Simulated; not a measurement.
**CH4AlCl3O: molecular dynamics (part 1 of 2)**

- system: CH4AlCl3O
- method: RKS PBE-d4/def2-SVP

The geometry comes from this level: PBE0-D4/def2-TZVP. Figures and captions count atoms from 1; the log counts them from 0 in places.

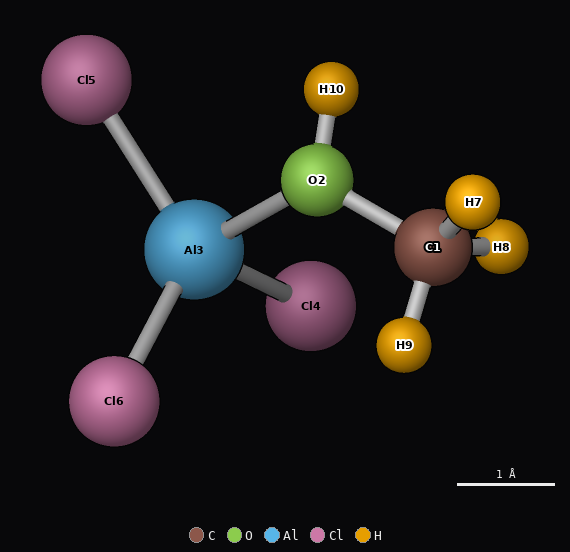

**Figure 1.** The starting structure (ball-and-stick view, seen at a tilt; atoms are numbered from 1 in the order of the input). Sticks mark near contacts.

**Input**
```yaml
crystal:
  periodic: [false, false, false]
  atoms:
    - {symbol: C, position_ang: [0.410675, -1.141486, 0.797423]}
    - {symbol: O, position_ang: [0.701486, -0.011073, -0.048757]}
    - {symbol: Al, position_ang: [-0.643288, 1.204609, -0.658440]}
    - {symbol: Cl, position_ang: [-2.116233, -0.101383, -1.419052]}
    - {symbol: Cl, position_ang: [0.538384, 2.201652, -2.092337]}
    - {symbol: Cl, position_ang: [-1.168670, 2.206730, 1.112088]}
    - {symbol: H, position_ang: [1.342501, -1.508515, 1.224433]}
    - {symbol: H, position_ang: [-0.101106, -1.915075, 0.225895]}
    - {symbol: H, position_ang: [-0.237542, -0.768342, 1.586901]}
    - {symbol: H, position_ang: [1.356892, -0.218418, -0.725155]}
basis:
  gaussian: {orbitals: def2-SVP}
hamiltonian: {xc: {name: PBE}, dispersion: d4}
md: {timestep: 1 fs, n_steps: 20, ensemble: nvt_nose_hoover, temperature: 1000, initial_velocities: maxwell_boltzmann, seed: 560}
```

Run on 4 threads of Arm Neoverse V2, 23 GiB of memory available, shared host.

Run as:
```bash
dft run in.yaml --threads 4 --pin off --events-out ev --progress --plain --max-ram 11315MiB
```

**Log**
```
Functional definition: PBE
  name "PBE"
  cite "Perdew, Burke & Ernzerhof, Phys. Rev. Lett. 77, 3865 (1996) doi:10.1103/PhysRevLett.77.3865"
  parent pbe
  parameter kappa = 0.804
  parameter beta = 0.06672455060314922
  exchange = pbe_x(kappa = kappa, mu = beta*pi^2/3)
  correlation = pbe_c(beta = beta)
1311 factors; their error is unknown
mean field evaluation 1: about -47276.8076 eV, gradient 4.7e1 eV
mean field evaluation 2: about -47271.8499 eV, gradient 7.0e1 eV
mean field evaluation 4: about -47281.5995 eV, gradient 3.1e0 eV
mean field evaluation 8: about -47281.6187 eV, gradient 3.9e-2 eV
mean field evaluation 16: about -47281.5470 eV, gradient 4.7e-5 eV
mean field -47281.54703830 eV, -1737.5648050737 hartree, gradient 4.7e-5 eV, S^2 0.000000; 0 other end points of the search recorded, 0 dependent functions left out
the calculation of the forces begins
reference -47281.54707742 eV, -1737.5648065114 hartree; 41, 41 occupied and 79, 79 virtual orbitals, 1311 factors
md step     0: t =     0.00 fs  T =  1000.0 K  F+E_penalty+E_count = -47281.85654537 eV  E_kin = 1.034080 eV  conserved = -47280.82246538 eV  (26 SCF iters)
these checks for a lower state are left out or cut short: starts, cluster_reference, orbital_swaps, neighbouring_geometries, increment
1311 factors; their error is unknown
mean field -47281.44694483 eV, -1737.5611267067 hartree, gradient 9.9e-6 eV, S^2 0.000000; 0 other end points of the search recorded, 0 dependent functions left out
[... from here on the field's lines of each further geometry are left out, up to the last ...]
md step     1: t =     1.00 fs  T =   912.1 K  F+E_penalty+E_count = -47281.75664599 eV  E_kin = 0.943134 eV  conserved = -47280.81351416 eV  (28 SCF iters, 3 dispersion substeps)
md step     2: t =     2.00 fs  T =   795.4 K  F+E_penalty+E_count = -47281.62392192 eV  E_kin = 0.822521 eV  conserved = -47280.80142051 eV  (28 SCF iters, 3 dispersion substeps)
md step     3: t =     3.00 fs  T =   789.8 K  F+E_penalty+E_count = -47281.62400547 eV  E_kin = 0.816676 eV  conserved = -47280.80739771 eV  (28 SCF iters, 3 dispersion substeps)
md step     4: t =     4.00 fs  T =   835.1 K  F+E_penalty+E_count = -47281.68077854 eV  E_kin = 0.863570 eV  conserved = -47280.81736049 eV  (28 SCF iters, 3 dispersion substeps)
md step     5: t =     5.00 fs  T =   797.3 K  F+E_penalty+E_count = -47281.64263823 eV  E_kin = 0.824514 eV  conserved = -47280.81838955 eV  (29 SCF iters, 3 dispersion substeps)
md step     6: t =     6.00 fs  T =   650.2 K  F+E_penalty+E_count = -47281.48371233 eV  E_kin = 0.672394 eV  conserved = -47280.81171575 eV  (29 SCF iters, 3 dispersion substeps)
md step     7: t =     7.00 fs  T =   490.2 K  F+E_penalty+E_count = -47281.30822930 eV  E_kin = 0.506955 eV  conserved = -47280.80181556 eV  (29 SCF iters, 3 dispersion substeps)
md step     8: t =     8.00 fs  T =   439.7 K  F+E_penalty+E_count = -47281.25729981 eV  E_kin = 0.454737 eV  conserved = -47280.80327137 eV  (28 SCF iters, 3 dispersion substeps)
md step     9: t =     9.00 fs  T =   485.3 K  F+E_penalty+E_count = -47281.31307904 eV  E_kin = 0.501834 eV  conserved = -47280.81217233 eV  (28 SCF iters, 3 dispersion substeps)
md step    10: t =    10.00 fs  T =   512.4 K  F+E_penalty+E_count = -47281.34492808 eV  E_kin = 0.529823 eV  conserved = -47280.81632285 eV  (28 SCF iters, 3 dispersion substeps)
md step    11: t =    11.00 fs  T =   455.0 K  F+E_penalty+E_count = -47281.28410941 eV  E_kin = 0.470530 eV  conserved = -47280.81512692 eV  (28 SCF iters, 3 dispersion substeps)
md step    12: t =    12.00 fs  T =   343.7 K  F+E_penalty+E_count = -47281.16006520 eV  E_kin = 0.355436 eV  conserved = -47280.80649493 eV  (28 SCF iters, 3 dispersion substeps)
md step    13: t =    13.00 fs  T =   298.4 K  F+E_penalty+E_count = -47281.10682526 eV  E_kin = 0.308555 eV  conserved = -47280.80043477 eV  (28 SCF iters, 3 dispersion substeps)
md step    14: t =    14.00 fs  T =   378.0 K  F+E_penalty+E_count = -47281.20029343 eV  E_kin = 0.390836 eV  conserved = -47280.81198798 eV  (28 SCF iters, 3 dispersion substeps)
md step    15: t =    15.00 fs  T =   451.4 K  F+E_penalty+E_count = -47281.28410815 eV  E_kin = 0.466761 eV  conserved = -47280.82038002 eV  (29 SCF iters, 3 dispersion substeps)
md step    16: t =    16.00 fs  T =   417.9 K  F+E_penalty+E_count = -47281.24009602 eV  E_kin = 0.432178 eV  conserved = -47280.81152593 eV  (29 SCF iters, 3 dispersion substeps)
md step    17: t =    17.00 fs  T =   362.8 K  F+E_penalty+E_count = -47281.17695445 eV  E_kin = 0.375179 eV  conserved = -47280.80594895 eV  (29 SCF iters, 3 dispersion substeps)
md step    18: t =    18.00 fs  T =   358.9 K  F+E_penalty+E_count = -47281.17507436 eV  E_kin = 0.371109 eV  conserved = -47280.80870978 eV  (27 SCF iters, 3 dispersion substeps)
md step    19: t =    19.00 fs  T =   387.3 K  F+E_penalty+E_count = -47281.20325817 eV  E_kin = 0.400519 eV  conserved = -47280.80812411 eV  (29 SCF iters, 3 dispersion substeps)
the calculation of the forces begins
reference -47280.95189044 eV, -1737.5429337934 hartree; 41, 41 occupied and 79, 79 virtual orbitals, 1311 factors
1311 factors; their error is unknown
mean field evaluation 192: about -47280.9519 eV, gradient 1.2e-3 eV
mean field -47280.95185166 eV, -1737.5429323684 hartree, gradient 1.2e-5 eV, S^2 0.000000; 1 other end points of the search recorded, 0 dependent functions left out
the calculation of the forces begins
reference -47280.95189044 eV, -1737.5429337934 hartree; 41, 41 occupied and 79, 79 virtual orbitals, 1311 factors
md step    20: t =    20.00 fs  T =   444.4 K  F+E_penalty+E_count = -47281.26107580 eV  E_kin = 0.459573 eV  conserved = -47280.80765636 eV  (27 SCF iters, 3 dispersion substeps)
```

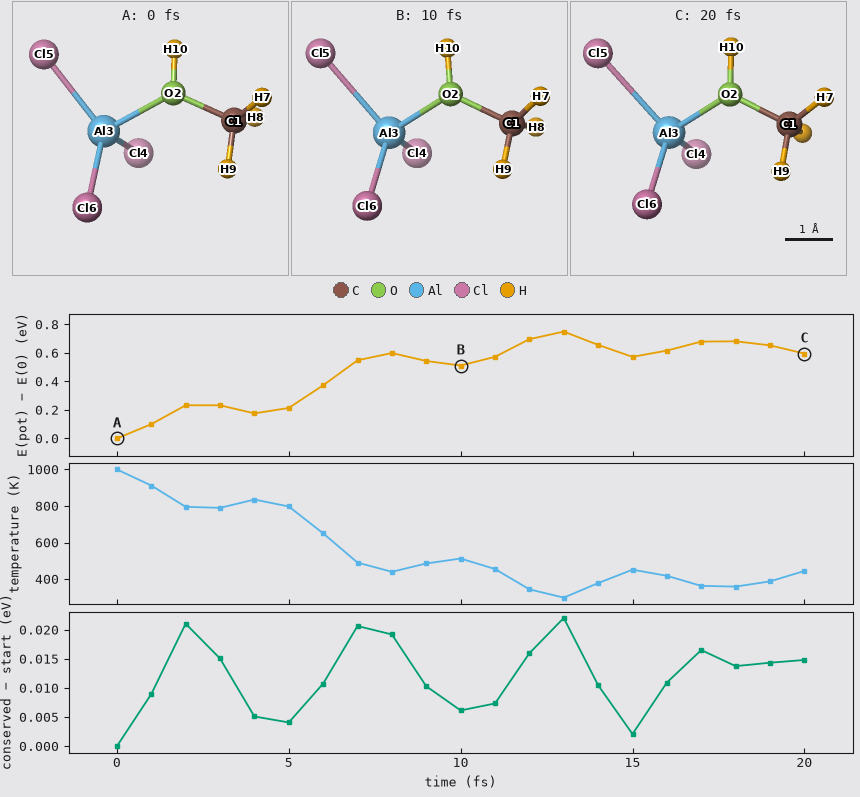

**Figure 2.** Frames of the molecular dynamics (ball-and-stick, seen at a tilt) above the curves, on which the letters mark them. The trajectory kept here has 21 frames over 20 fs. The temperature starts at 1000 K, ranges from 298 to 1000 K and averages 401 K over the second half. The potential energy ends 0.595 eV above its first value. The conserved quantity stays within 0.022 eV. After an unweighted best fit of the last frame on the first, the root-mean-square displacement is 0.18 Å, and H8 has moved furthest (0.33 Å).

```
Total energy: -47281.26111457 eV, -1737.5542975707 hartree
Atom 0 at     0.390568    -1.036073     0.891699 Å, force    -2.081408    -1.159768    -0.336236 eV/Å
Atom 1 at     0.701346     0.037009    -0.015325 Å, force     2.479828    -0.702975    -0.885607 eV/Å
Atom 2 at    -0.698129     1.036795    -0.644700 Å, force     1.309531     3.314803    -0.995777 eV/Å
Atom 3 at    -2.170793    -0.111783    -1.451937 Å, force    -1.008422    -1.033087    -0.551294 eV/Å
Atom 4 at     0.576040     2.298923    -2.108810 Å, force    -0.876080    -1.186436     0.970687 eV/Å
Atom 5 at    -1.099118     2.178350     1.094821 Å, force    -0.250441    -0.047653     0.223742 eV/Å
Atom 6 at     1.288418    -1.622190     1.186929 Å, force    -0.188416     0.192822    -0.174164 eV/Å
Atom 7 at    -0.433124    -1.672477     0.322338 Å, force     1.485689     0.570982     1.234553 eV/Å
Atom 8 at    -0.110888    -0.560563     1.789924 Å, force     0.513096    -0.288302    -0.594347 eV/Å
Atom 9 at     1.474504    -0.139443    -0.665797 Å, force    -1.383376     0.339613     1.108445 eV/Å
Dipole moment:     0.645026    -1.196918     0.474086 e Å
```

**Trajectory as extended XYZ (Å, eV, eV/Å), 21 frames, from step=0 to step=20**
```
10
Properties=species:S:1:pos:R:3:forces:R:3 step=0 time_fs=0.0 energy=-47281.85655 temperature=1000.0
C     0.4107   -1.1415    0.7974    0.1295   0.2069  -0.2497
O     0.7015   -0.0111   -0.0488   -0.1948   0.1191   0.4585
Al   -0.6433    1.2046   -0.6584   -0.1912   0.1844  -0.0953
Cl   -2.1162   -0.1014   -1.4191   -0.2269  -0.2433  -0.1217
Cl    0.5384    2.2017   -2.0923    0.2281   0.1372  -0.2303
Cl   -1.1687    2.2067    1.1121   -0.0758   0.1659   0.3287
H     1.3425   -1.5085    1.2244    0.4827  -0.2252   0.2678
H    -0.1011   -1.9151    0.2259   -0.3134  -0.4531  -0.2775
H    -0.2375   -0.7683    1.5869   -0.3447   0.2052   0.4410
H     1.3569   -0.2184   -0.7252    0.5066  -0.0970  -0.5216
10
Properties=species:S:1:pos:R:3:forces:R:3 step=1 time_fs=1.0 energy=-47281.75665 temperature=912.1
C     0.4015   -1.1395    0.7997    1.7227   1.3013   0.2919
O     0.6991   -0.0038   -0.0464    0.8680  -0.3907  -0.7015
Al   -0.6501    1.1873   -0.6569    0.0894   0.6067  -0.1842
Cl   -2.1154   -0.0987   -1.4188   -0.4146  -0.4135  -0.2170
Cl    0.5414    2.2082   -2.0946    0.0812  -0.0154  -0.0570
Cl   -1.1649    2.2053    1.1107   -0.0860   0.1434   0.3104
H     1.3433   -1.5062    1.2142    0.3710  -0.1797   0.2583
H    -0.0903   -1.8949    0.2736   -1.2378  -1.6820  -1.3140
H    -0.2110   -0.7534    1.5865   -0.7618   0.4231   0.9582
H     1.3797   -0.2054   -0.7524   -0.6320   0.2069   0.6550
10
Properties=species:S:1:pos:R:3:forces:R:3 step=2 time_fs=2.0 energy=-47281.62392 temperature=795.4
C     0.3936   -1.1364    0.8022    2.7162   1.9433   0.7433
O     0.6973    0.0032   -0.0444    1.4644  -0.7427  -1.3701
Al   -0.6569    1.1702   -0.6554    0.3555   1.0338  -0.2472
Cl   -2.1148   -0.0961   -1.4186   -0.6111  -0.5891  -0.3191
Cl    0.5445    2.2147   -2.0968   -0.0518  -0.1613   0.1000
Cl   -1.1611    2.2039    1.1095   -0.0947   0.1188   0.2887
H     1.3477   -1.5055    1.2065    0.1521  -0.0950   0.1945
H    -0.0914   -1.8908    0.3088   -1.7607  -2.3212  -1.8451
H    -0.1917   -0.7343    1.5953   -0.8752   0.4718   1.1060
H     1.3965   -0.1904   -0.7733   -1.2947   0.3417   1.3490
10
Properties=species:S:1:pos:R:3:forces:R:3 step=3 time_fs=3.0 energy=-47281.62400 temperature=789.8
C     0.3880   -1.1318    0.8053    2.5542   1.5321   0.7724
O     0.6964    0.0098   -0.0433    1.5670  -0.9324  -1.5138
Al   -0.6636    1.1535   -0.6540    0.6022   1.4645  -0.2842
Cl   -2.1142   -0.0937   -1.4185   -0.8120  -0.7671  -0.4263
Cl    0.5475    2.2212   -2.0990   -0.1731  -0.2996   0.2427
Cl   -1.1573    2.2026    1.1083   -0.1022   0.0921   0.2643
H     1.3536   -1.5058    1.2007   -0.0813  -0.0097   0.1144
H    -0.1093   -1.9089    0.3262   -1.4453  -1.6893  -1.4924
H    -0.1808   -0.7108    1.6146   -0.6656   0.2912   0.7921
H     1.4009   -0.1721   -0.7813   -1.4439   0.3180   1.5309
10
Properties=species:S:1:pos:R:3:forces:R:3 step=4 time_fs=4.0 energy=-47281.68078 temperature=835.1
C     0.3844   -1.1260    0.8091    1.6312   0.4983   0.5886
O     0.6964    0.0158   -0.0430    1.2027  -0.9802  -1.1588
Al   -0.6701    1.1373   -0.6526    0.8279   1.8939  -0.2976
Cl   -2.1140   -0.0915   -1.4185   -1.0136  -0.9444  -0.5361
Cl    0.5505    2.2275   -2.1012   -0.2847  -0.4291   0.3722
Cl   -1.1535    2.2012    1.1072   -0.1088   0.0638   0.2383
H     1.3586   -1.5062    1.1959   -0.2648   0.0498   0.0444
H    -0.1411   -1.9432    0.3294   -0.5968  -0.2773  -0.6701
H    -0.1763   -0.6845    1.6415   -0.2880  -0.0370   0.1902
H     1.3914   -0.1508   -0.7747   -1.1051   0.1622   1.2289
10
Properties=species:S:1:pos:R:3:forces:R:3 step=5 time_fs=5.0 energy=-47281.64264 temperature=797.3
C     0.3821   -1.1197    0.8133    0.6588  -0.3819   0.4780
O     0.6971    0.0212   -0.0435    0.3532  -0.9056  -0.2845
Al   -0.6762    1.1218   -0.6514    1.0345   2.3131  -0.2920
Cl   -2.1139   -0.0896   -1.4187   -1.2122  -1.1179  -0.6458
Cl    0.5534    2.2338   -2.1032   -0.3871  -0.5483   0.4884
Cl   -1.1498    2.1999    1.1061   -0.1148   0.0342   0.2121
H     1.3612   -1.5061    1.1915   -0.3639   0.0708   0.0007
H    -0.1786   -1.9802    0.3262    0.2221   1.0140   0.0525
H    -0.1745   -0.6585    1.6703    0.0747  -0.3727  -0.4305
H     1.3714   -0.1279   -0.7563   -0.2653  -0.1055   0.4211
```

Cost: the run behind this (10 atoms in its input) needed 36 s of wall time on 4 threads of Arm Neoverse V2. The machine was shared, so the time is rough. The program was a development build.
